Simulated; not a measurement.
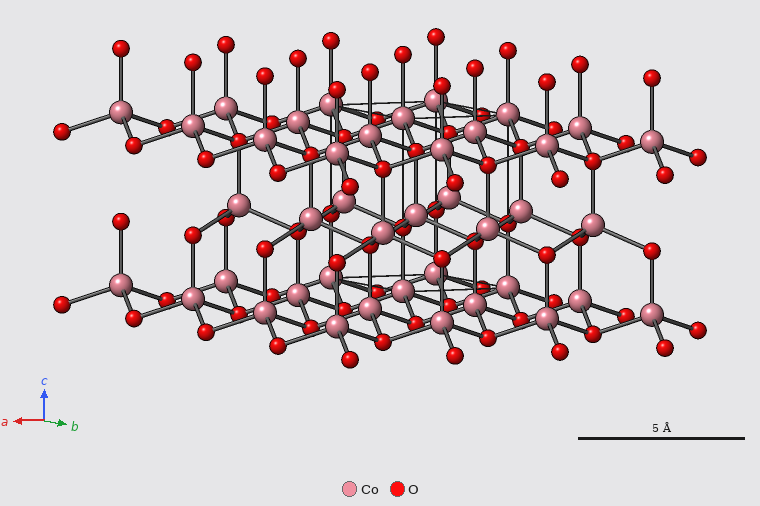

**Figure 1.** The structure as given in the input (ball-and-stick view of the cell of the calculation, repeated 3 × 3 × 1, seen at an oblique angle; bonded neighbours outside the cell are drawn too). An atom can appear more than once, as a periodic image. Near neighbours in the periodic cell (some may lie outside the picture): Co has 4 O at 1.95 to 2.00 Å; O has 4 Co at 1.95 to 2.00 Å.

# Run report: CoO, single-point calculation

CoO (4 atoms in the cell), computed with DFT r2SCAN+U, scalar-relativistic, plane waves, PAW, Ueff = 3.32 eV on Co d, no spin polarisation.

The structure derives from a Materials Project entry. It belongs to a series of runs on one base structure; here: volume nm: 1.04 V/V0. Figures and captions count atoms from 1; the log counts them from 0 in places.

## Input file
```yaml
crystal:
  lattice:
    - [3.2397248551, 0.0, 0.0]
    - [-1.6198624276, 2.8056840258, 0.0]
    - [0.0, 0.0, 5.2975164125]
  atoms:
    - { symbol: Co, position: [0.0, 0.0, 0.00347414] }
    - { symbol: Co, position: [0.3333333333, 0.6666666667, 0.50336241] }
    - { symbol: O, position: [0.0, 0.0, 0.37160885] }
    - { symbol: O, position: [0.3333333333, 0.6666666667, 0.8715556] }
basis:
  ecutwfc: 500
kpoints:
  mp_grid: { grid: [12, 12, 6] }
hamiltonian:
  xc: r2scan
  hubbard: { sites: [{ species: Co, l: d, u_eff: 3.32 }] }
scf:
  occupations: { method: gaussian, width: 0.02 }
output:
  forces: true
  stress: true
  eigenvalues: true
```

Machine: 1 thread of Intel Xeon @ 2.50GHz (Skylake/Cascade Lake), 192 GiB of memory available, shared host.

Launch command:
```bash
dft run input.yaml --threads 1 --pin off --max-ram 2560MiB --backend cpu --events-out ev --progress --plain --runs-dir out
```

## Output
```
Co: projections on atomic orbitals take those of the free atom [Ne] 3s2 3p6 3d7 4s2, of charge +0.00 (hamiltonian.pseudopotentials.projection_atoms); the dataset's partial waves leave at most 1.4e-6 of an orbital's norm unspanned inside its sphere
O: projections on atomic orbitals take those of the free atom [He] 2s2 2p4, of charge +0.00 (hamiltonian.pseudopotentials.projection_atoms); the dataset's partial waves leave at most 1.9e-8 of an orbital's norm unspanned inside its sphere
Engine: dft, x86_64-unknown-linux-gnu
Pseudopotentials: kind: paw
Pseudopotential: Co, paw, valence charge 17, recommended cutoff 500 eV (meta_gga), Co.paw
Pseudopotential: O, paw, valence charge 6, recommended cutoff 500 eV (meta_gga), O.paw
Functional definition: r2SCAN
  parameter k0 = 0.174
  parameter k1 = 0.065
  parameter a1 = 4.9479
  exchange = r2scan_x(k0 = k0, k1 = k1, a1 = a1)
  correlation = r2scan_c
Crystal: 4 atoms, lattice volume = 48.153 Å³
Basis set: ecut = 500 eV, 1237 PW (Γ), exchange–correlation on 96×96×160 points (64 copies of the dense FFT grid, shifted against one another)
Bands: 28, of which v1, the nominal top of the filled ones, is band 23 counted from 1 (22 counted from 0)
Symmetry: 6 space group operations
Space group: P3m1 (ITA 156), of the structure as read, at distance tolerance 3.6e-5 Å
k-points: 100 of 864 (time reversal used)
Non-local potential: Co, projectors of the file, l = 0: 3, l = 1: 2, l = 2: 3, l = 3: 1
Non-local potential: O, projectors of the file, l = 0: 2, l = 1: 2, l = 2: 1
PAW form: soft (Blöchl's): semilocal exchange-correlation on the pseudo side does not see the compensation charge
PAW frozen core: Co, regenerated for the run's functional (the file was generated under x = pbe(κ = 0.804, μ = 0.2195149727645171), c = pbe(β = 0.06672455060314922))
PAW frozen core: O, regenerated for the run's functional (the file was generated under x = pbe(κ = 0.804, μ = 0.2195149727645171), c = pbe(β = 0.06672455060314922))
PAW one-centre angular grid: Co, 590 points (default); XC on 160 Gauss nodes
PAW one-centre angular grid: O, 302 points (default); XC on 160 Gauss nodes
Initial density: superposition of atomic densities (chi_scale 0.1, normalization cell, long waves of neutral atoms under a Hubbard term (reshape's long-wave potential 0.00 eV rms, cloud 1.92 Å wide))
Initial wavefunctions: pseudopotential atomic-orbital guess
Functional: x = r2scan, c = r2scan; τ floored in thin density (d = 2e-4 eV/Å³)
SCF iter   1: F=—  HF=-11399.527257 eV  |F-HF|=—  |Δ(HF+E_count)|=         —  Δρ=4.81e-1  dr2=8.96e1  dr2_τ=1.40e0  ethr=3.10e-3  ⟨swp⟩=5.0  Hψ=10064  notcnv=0
preconditioner: auto → Kerker (q_TF=auto, 2.708 Å⁻¹)  [metal: Δε(μ)=0.018 eV  Ē_g=8.592 eV  σ=0.020 eV  W_gap=0.47  n_scr=22 (ndim 8)  ℏωp=29.3 eV  f_vac=0.000  D(μ)=3.24/eV (n_scr^D=34)]
SCF iter   2: F=—  HF=-11398.705009 eV  |F-HF|=—  |Δ(HF+E_count)|=   8.22e-1  Δρ=4.30e-1  dr2=4.95e1  dr2_τ=3.97e0  ethr=3.10e-3  ⟨swp⟩=4.0  Hψ=7932  notcnv=0  defer=66
SCF iter   3: F=—  HF=-11390.681451 eV  |F-HF|=—  |Δ(HF+E_count)|=    8.02e0  Δρ=8.98e-2  dr2=2.01e0  dr2_τ=2.40e-1  ethr=3.10e-3  ⟨swp⟩=3.9  Hψ=7547  notcnv=0  defer=46
SCF iter   4: F=—  HF=-11390.910905 eV  |F-HF|=—  |Δ(HF+E_count)|=   2.29e-1  Δρ=4.70e-2  dr2=8.68e-1  dr2_τ=1.22e-1  ethr=3.10e-3  ⟨swp⟩=2.7  Hψ=5672  notcnv=0  defer=58
SCF iter   5: F=—  HF=-11391.656444 eV  |F-HF|=—  |Δ(HF+E_count)|=   7.46e-1  Δρ=2.73e-1  dr2=3.59e1  dr2_τ=2.96e-1  ethr=1.89e-3  ⟨swp⟩=2.0  Hψ=4737  notcnv=0  defer=63  recentre
SCF iter   6: F=—  HF=-11391.004213 eV  |F-HF|=—  |Δ(HF+E_count)|=   6.52e-1  Δρ=5.84e-2  dr2=1.62e0  dr2_τ=1.92e-2  ethr=1.89e-3  ⟨swp⟩=2.5  Hψ=3944  notcnv=0  defer=63
SCF iter   7: F=—  HF=-11391.004504 eV  |F-HF|=—  |Δ(HF+E_count)|=   2.91e-4  Δρ=1.04e-2  dr2=2.40e-2  dr2_τ=3.41e-3  ethr=1.89e-3  ⟨swp⟩=2.0  Hψ=4022  notcnv=0  defer=60
SCF iter   8: F=—  HF=-11391.008169 eV  |F-HF|=—  |Δ(HF+E_count)|=   3.66e-3  Δρ=5.24e-3  dr2=1.01e-2  dr2_τ=2.91e-4  ethr=5.23e-5  ⟨swp⟩=2.0  Hψ=3879  notcnv=0  defer=60
SCF iter   9: F=—  HF=-11391.018862 eV  |F-HF|=—  |Δ(HF+E_count)|=   1.07e-2  Δρ=1.68e-2  dr2=1.33e-1  dr2_τ=1.18e-3  ethr=2.19e-5  ⟨swp⟩=2.6  Hψ=4583  notcnv=0  defer=60  recentre
SCF iter  10: F=—  HF=-11391.024683 eV  |F-HF|=—  |Δ(HF+E_count)|=   5.82e-3  Δρ=6.61e-3  dr2=5.59e-3  dr2_τ=3.10e-4  ethr=2.19e-5  ⟨swp⟩=2.3  Hψ=3341  notcnv=0  defer=60
SCF iter  11: F=—  HF=-11391.037698 eV  |F-HF|=—  |Δ(HF+E_count)|=   1.30e-2  Δρ=1.40e-2  dr2=7.31e-2  dr2_τ=9.24e-4  ethr=1.22e-5  ⟨swp⟩=2.8  Hψ=4806  notcnv=0  defer=60  recentre
SCF iter  12: F=—  HF=-11391.017249 eV  |F-HF|=—  |Δ(HF+E_count)|=   2.04e-2  Δρ=5.10e-3  dr2=4.99e-3  dr2_τ=1.59e-4  ethr=1.22e-5  ⟨swp⟩=2.2  Hψ=5623  notcnv=0  defer=60
SCF iter  13: F=—  HF=-11391.010058 eV  |F-HF|=—  |Δ(HF+E_count)|=   7.19e-3  Δρ=3.91e-3  dr2=2.54e-3  dr2_τ=8.08e-5  ethr=1.08e-5  ⟨swp⟩=2.7  Hψ=5712  notcnv=0  defer=59
SCF iter  14: F=—  HF=-11391.011708 eV  |F-HF|=—  |Δ(HF+E_count)|=   1.65e-3  Δρ=4.86e-3  dr2=6.02e-3  dr2_τ=1.51e-4  ethr=5.53e-6  ⟨swp⟩=1.3  Hψ=2923  notcnv=0  defer=59
SCF iter  15: F=—  HF=-11391.015996 eV  |F-HF|=—  |Δ(HF+E_count)|=   4.29e-3  Δρ=5.79e-3  dr2=9.06e-3  dr2_τ=1.71e-4  ethr=5.53e-6  ⟨swp⟩=2.8  Hψ=5021  notcnv=0  defer=59
SCF iter  16: F=—  HF=-11391.014956 eV  |F-HF|=—  |Δ(HF+E_count)|=   1.04e-3  Δρ=5.44e-3  dr2=5.79e-3  dr2_τ=1.80e-4  ethr=5.53e-6  ⟨swp⟩=2.0  Hψ=3138  notcnv=0  defer=59
SCF iter  17: F=—  HF=-11391.012502 eV  |F-HF|=—  |Δ(HF+E_count)|=   2.45e-3  Δρ=6.36e-3  dr2=1.43e-2  dr2_τ=2.40e-4  ethr=5.53e-6  ⟨swp⟩=2.7  Hψ=4973  notcnv=0  defer=59
SCF iter  18: F=—  HF=-11391.013839 eV  |F-HF|=—  |Δ(HF+E_count)|=   1.34e-3  Δρ=6.67e-3  dr2=1.59e-2  dr2_τ=2.31e-4  ethr=5.53e-6  ⟨swp⟩=1.9  Hψ=2971  notcnv=0  defer=59
SCF iter  19: F=—  HF=-11391.015121 eV  |F-HF|=—  |Δ(HF+E_count)|=   1.28e-3  Δρ=4.19e-3  dr2=2.61e-3  dr2_τ=9.39e-5  ethr=5.53e-6  ⟨swp⟩=2.0  Hψ=3071  notcnv=0  defer=59
SCF iter  20: F=—  HF=-11391.017985 eV  |F-HF|=—  |Δ(HF+E_count)|=   2.86e-3  Δρ=4.30e-3  dr2=2.10e-3  dr2_τ=8.50e-5  ethr=5.53e-6  ⟨swp⟩=2.4  Hψ=4120  notcnv=0  defer=59
SCF iter  21: F=—  HF=-11391.009736 eV  |F-HF|=—  |Δ(HF+E_count)|=   8.25e-3  Δρ=4.78e-3  dr2=7.69e-3  dr2_τ=1.11e-4  ethr=4.56e-6  ⟨swp⟩=2.0  Hψ=5565  notcnv=0  defer=58
SCF iter  22: F=—  HF=-11391.016841 eV  |F-HF|=—  |Δ(HF+E_count)|=   7.11e-3  Δρ=5.86e-3  dr2=1.20e-2  dr2_τ=1.58e-4  ethr=4.56e-6  ⟨swp⟩=2.0  Hψ=5743  notcnv=0  defer=58
SCF iter  23: F=-11391.007197 eV  HF=-11391.008481 eV  |F-HF|=1.28e-3  |Δ(HF+E_count)|=   8.36e-3  Δρ=3.44e-3  dr2=3.45e-3  dr2_τ=1.12e-4  ethr=4.56e-6  ⟨swp⟩=2.0  Hψ=6085  notcnv=0  defer=58
SCF iter  24: F=-11391.006269 eV  HF=-11391.009158 eV  |F-HF|=2.89e-3  |Δ(HF+E_count)|=   6.77e-4  Δρ=3.96e-3  dr2=5.28e-3  dr2_τ=1.01e-4  ethr=4.56e-6  ⟨swp⟩=2.0  Hψ=3628  notcnv=0  defer=58
SCF iter  25: F=-11391.007356 eV  HF=-11391.006294 eV  |F-HF|=1.06e-3  |Δ(HF+E_count)|=   2.86e-3  Δρ=2.36e-3  dr2=5.88e-4  dr2_τ=3.91e-5  ethr=4.56e-6  ⟨swp⟩=2.2  Hψ=3716  notcnv=0  defer=58
SCF iter  26: F=-11390.999938 eV  HF=-11390.999607 eV  |F-HF|=3.31e-4  |Δ(HF+E_count)|=   6.69e-3  Δρ=2.55e-3  dr2=8.89e-4  dr2_τ=4.59e-5  ethr=1.28e-6  ⟨swp⟩=2.1  Hψ=5972  notcnv=0  defer=58
SCF iter  27: F=-11391.006351 eV  HF=-11391.005689 eV  |F-HF|=6.61e-4  |Δ(HF+E_count)|=   6.08e-3  Δρ=3.83e-3  dr2=1.75e-3  dr2_τ=1.18e-4  ethr=1.28e-6  ⟨swp⟩=2.0  Hψ=6189  notcnv=0  defer=58
SCF iter  28: F=-11391.008358 eV  HF=-11391.009880 eV  |F-HF|=1.52e-3  |Δ(HF+E_count)|=   4.19e-3  Δρ=5.21e-3  dr2=5.21e-3  dr2_τ=2.09e-4  ethr=1.28e-6  ⟨swp⟩=2.0  Hψ=5926  notcnv=0  defer=58
SCF iter  29: F=-11391.003310 eV  HF=-11391.003793 eV  |F-HF|=4.82e-4  |Δ(HF+E_count)|=   6.09e-3  Δρ=3.77e-3  dr2=2.50e-3  dr2_τ=1.51e-4  ethr=1.28e-6  ⟨swp⟩=2.0  Hψ=5964  notcnv=0  defer=58
SCF iter  30: F=-11391.011283 eV  HF=-11391.015367 eV  |F-HF|=4.08e-3  |Δ(HF+E_count)|=   1.16e-2  Δρ=6.99e-3  dr2=1.03e-2  dr2_τ=3.37e-4  ethr=1.28e-6  ⟨swp⟩=2.3  Hψ=6076  notcnv=0  defer=58  recentre
SCF iter  31: F=-11390.996459 eV  HF=-11390.997294 eV  |F-HF|=8.36e-4  |Δ(HF+E_count)|=   1.81e-2  Δρ=1.66e-3  dr2=1.15e-3  dr2_τ=3.75e-5  ethr=1.28e-6  ⟨swp⟩=2.7  Hψ=6939  notcnv=0  defer=60
SCF iter  32: F=-11391.011802 eV  HF=-11391.009189 eV  |F-HF|=2.61e-3  |Δ(HF+E_count)|=   1.19e-2  Δρ=7.58e-3  dr2=8.99e-3  dr2_τ=5.08e-4  ethr=1.28e-6  ⟨swp⟩=2.2  Hψ=6292  notcnv=0  defer=58  recentre
SCF iter  33: F=-11391.000563 eV  HF=-11391.000291 eV  |F-HF|=2.72e-4  |Δ(HF+E_count)|=   8.90e-3  Δρ=2.28e-3  dr2=9.07e-4  dr2_τ=5.55e-5  ethr=1.28e-6  ⟨swp⟩=2.9  Hψ=6488  notcnv=0  defer=58
Mixer restart at iter 33: flushing history
iter 34 has the input of iteration 32 again, and its energy change is against the last iteration that had it
SCF iter  34: F=-11391.011804 eV  HF=-11391.009191 eV  |F-HF|=2.61e-3  |Δ(HF+E_count)|=   2.16e-6  Δρ=7.58e-3  dr2=8.98e-3  dr2_τ=5.07e-4  ethr=1.28e-6  ⟨swp⟩=3.7  Hψ=19068  notcnv=0
Mixer restart at iter 34: flushing history
iteration 34: the SCF's residuals had fallen too slowly under its mixing. It goes on by minimising its free energy, and can end on another state than longer mixing would; under `scf.algorithm: density_mixing` no SCF does so, but by `scf.convergence.dm_fallback`
SCF iter  35: F=—  HF=-11391.285950 eV  |F-HF|=—  |Δ(HF+E_count)|=   2.77e-1  Δρ=2.93e-2  dr2=3.82e-1  dr2_τ=7.91e-3  ethr=1.28e-6  ⟨swp⟩=3.7  Hψ=21496  notcnv=0
SCF iter  36: F=—  HF=-11391.272666 eV  |F-HF|=—  |Δ(HF+E_count)|=   1.33e-2  Δρ=4.02e-3  dr2=6.98e-3  dr2_τ=1.28e-4  ethr=1.28e-6  ⟨swp⟩=4.0  Hψ=15998  notcnv=0
SCF iter  37: F=—  HF=-11391.272992 eV  |F-HF|=—  |Δ(HF+E_count)|=   3.26e-4  Δρ=8.88e-4  dr2=3.46e-4  dr2_τ=7.11e-6  ethr=1.28e-6  ⟨swp⟩=3.1  Hψ=14427  notcnv=0
SCF iter  38: F=—  HF=-11391.272971 eV  |F-HF|=—  |Δ(HF+E_count)|=   2.10e-5  Δρ=7.10e-5  dr2=1.18e-6  dr2_τ=6.52e-8  ethr=7.52e-7  ⟨swp⟩=2.5  Hψ=9701  notcnv=0
SCF iter  39: F=-11391.272971 eV  HF=-11391.272971 eV  |F-HF|=2.73e-9  |Δ(HF+E_count)|=   2.76e-7  Δρ=3.33e-6  dr2=4.27e-9  dr2_τ=6.82e-10  ethr=2.17e-10  ⟨swp⟩=4.0  Hψ=12497  notcnv=0
SCF iter  40: F=-11391.272971 eV  HF=-11391.272971 eV  |F-HF|=2.74e-9  |Δ(HF+E_count)|=  3.64e-12  Δρ=3.33e-6  dr2=4.29e-9  dr2_τ=6.82e-10  ethr=9.29e-12  ⟨swp⟩=2.0  Hψ=11731  notcnv=0
SCF 1 converged in 40 iterations: F = -11391.272971 eV  dr2 = 4.29e-9
  greatest PAW one-centre occupation: 1.004 electrons in one spin orbital (limit 2), on the Co atom at site 1 (counted from 0), in its partial waves of l = 1
```

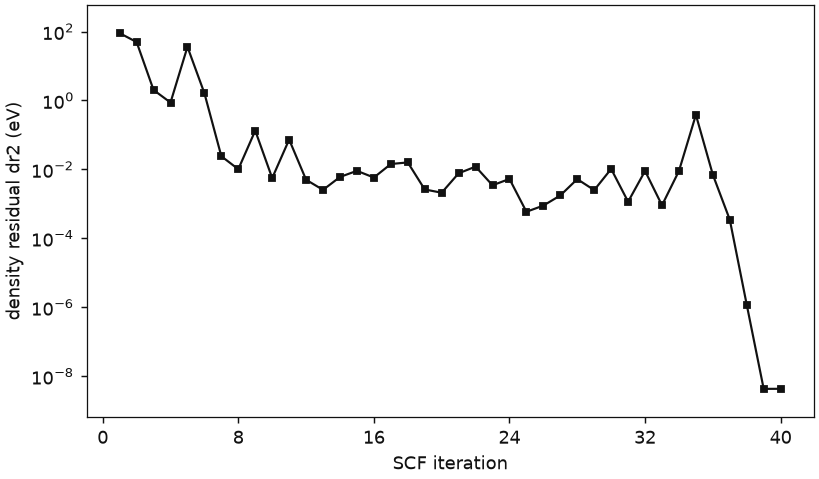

**Figure 2.** Convergence of the self-consistent field: density residual dr2 against the SCF iteration. The residual falls unevenly and jumps up by a factor of two or more 11 times on the way down.

```
SCF converged after 40 iterations
Free energy (F): -11391.272971 eV
Harris-Foulkes:  -11391.272971 eV  (|F-HF|=2.74e-9)
Internal energy: -11391.272150 eV  (E = F + TS)
E sigma→0 (E₀):  -11391.272561 eV
Entropy (-TS):   -0.000821 eV (-0.205 meV/atom)
Fermi energy:    10.033010 eV
--- Per-component energies (eV) ---
  E_band       = -832.929622
  E_kinetic    = 1238.429267
  E_local      = -7921.219364  (includes V_loc(G=0)·N_el)
  E_nonlocal   = 1030.481715
  E_hartree    = 3273.635360
  E_xc         = -452.158574
  E_vxc        = -655.593203  (∫ρ·V_xc dr)
  E_hubbard    = 3.675885  (on-site DFT+U / exact-exchange correction)
  E_vhub       = -17.524846  (the Hubbard potential's part of the band-sum identity)
  E_paw        = -3373.444952  (= ΣΔE_a)
  E_vpaw       = -1096.130576  (= ΣTr[D̂ρ^β])
  E_aug_tail   = 0.002047  (compensation charges beyond the density's cutoff)
  E_vtau       = 41.353431  (kinetic-family band-sum trace: ∫τ·v_τ [+ j·A + Jᵃ·Aᵃ] dr)
  E_ewald      = -5190.019239
  E_core_change = -0.654294  (= ΣΔE_core)
  E_smearing   = -0.000821  (= −TS)
  E_closure    = 0.000000  (closes the sum)
  Σ components = -11391.272971   (vs F -11391.272971, Δ=0.00e0)
--- Forces (eV/Å), atoms counted from 1 ---
  atom   1  Co     0.00000000    -0.00000000    -0.52246942
  atom   2  Co    -0.00000000     0.00000000    -0.51506463
  atom   3  O      0.00000000    -0.00000000     0.51755620
  atom   4  O     -0.00000000     0.00000000     0.51998897
  max |Σ_I F_I| component: 1.11e-5 eV/Å
--- Stress (GPa, compression-positive) ---
      -25.463393       0.000000      -0.000000
        0.000000     -25.463393       0.000000
       -0.000000       0.000000       9.838377
  P = ⅓ Tr σ = -13.6961 GPa (-136.961 kbar)
--- Band table (eV; the first three rows and the last of 100) ---
  k-point 0: bands = ["-88.2821", "-88.2813", "-50.3136", "-50.3136", "-50.3108", "-50.3108", "-49.8892", "-49.8704", "-10.7282", "-10.2194", "3.2766", "3.8630", "4.5163", "4.5163", "4.6580", "4.6580", "6.8575", "6.8575", "7.6314", "7.9564", "7.9564", "10.3575", "10.6578", "10.6578", "10.7124", "11.8553", "11.8553", "16.0493"]
  k-point 1: bands = ["-88.2821", "-88.2813", "-50.3134", "-50.3134", "-50.3110", "-50.3110", "-49.8880", "-49.8717", "-10.6938", "-10.2531", "3.2544", "3.7656", "4.5178", "4.5178", "4.6379", "4.6379", "6.9344", "6.9344", "7.8451", "7.8797", "7.8797", "10.0251", "10.7488", "10.7488", "11.2114", "11.7821", "11.7821", "15.3958"]
  k-point 2: bands = ["-88.2819", "-88.2814", "-50.3129", "-50.3129", "-50.3115", "-50.3115", "-49.8845", "-49.8751", "-10.5999", "-10.3453", "3.2482", "3.5464", "4.5265", "4.5265", "4.5932", "4.5932", "7.1383", "7.1383", "7.6771", "7.6771", "8.3731", "9.5633", "10.9859", "10.9859", "11.5784", "11.5784", "12.0858", "14.2936"]
  k-point 99: bands = ["-88.2808", "-88.2804", "-50.3230", "-50.3230", "-50.3207", "-50.3206", "-49.8786", "-49.8776", "-10.0573", "-10.0541", "3.4864", "3.4869", "3.9765", "3.9793", "4.8579", "4.8600", "7.1297", "7.1303", "7.5339", "7.5340", "8.7945", "8.7950", "9.7492", "9.7501", "10.2992", "10.3002", "17.8309", "17.8342"]
Occupation matrices written to [file]
```

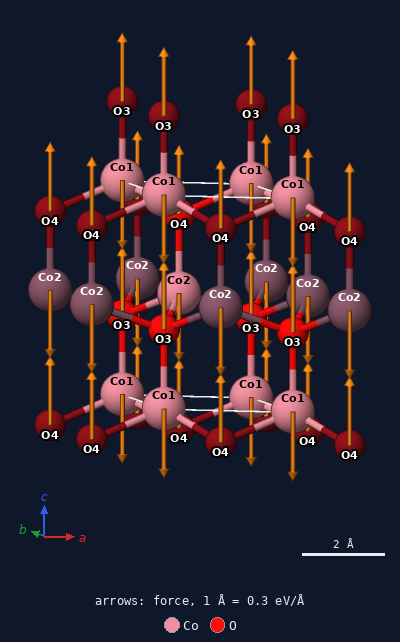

**Figure 3.** Forces on the atoms as orange arrows (ball-and-stick view of the cell of the calculation, seen slightly off an axis; neighbours outside the cell are drawn fainter; atoms are numbered from 1 in the order of the input). The largest act on Co1 (0.52 eV/Å); O3, O4 (0.52 eV/Å); Co2 (0.52 eV/Å). The geometry is not a stationary point of this energy.

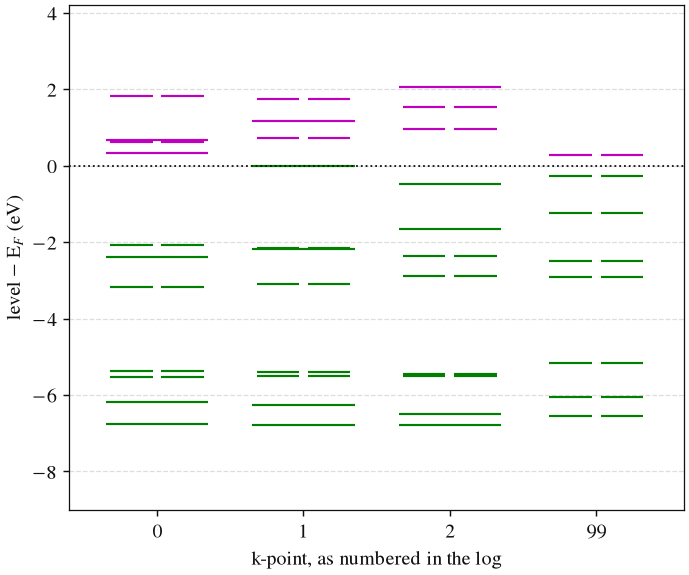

**Figure 4.** Kohn–Sham levels near the Fermi level (dotted) at the few k-points that the log prints; levels within 0.02 eV of each other stand side by side. The system is metallic on the full mesh.

## Key numbers

```json
{"quantity": "outcome", "value": "converged"}
{"quantity": "space group (tolerance 0.01 Å)", "value": "P6₃mc (186)"}
{"quantity": "electrons treated", "value": "46"}
{"quantity": "free energy", "value": "−11391.2730 eV"}
{"quantity": "Fermi energy", "value": "10.033 eV"}
{"quantity": "gap on the k-point mesh", "value": "none (metallic)"}
{"quantity": "pressure", "value": "−13.70 GPa"}
{"quantity": "largest force (length of the vector)", "value": "0.522 eV/Å"}
{"quantity": "wall time", "value": "4.7 min"}
{"quantity": "peak memory", "value": "0.81 GiB"}
```

## Remarks

The run has no spin polarisation, so a magnetic state may lie lower.
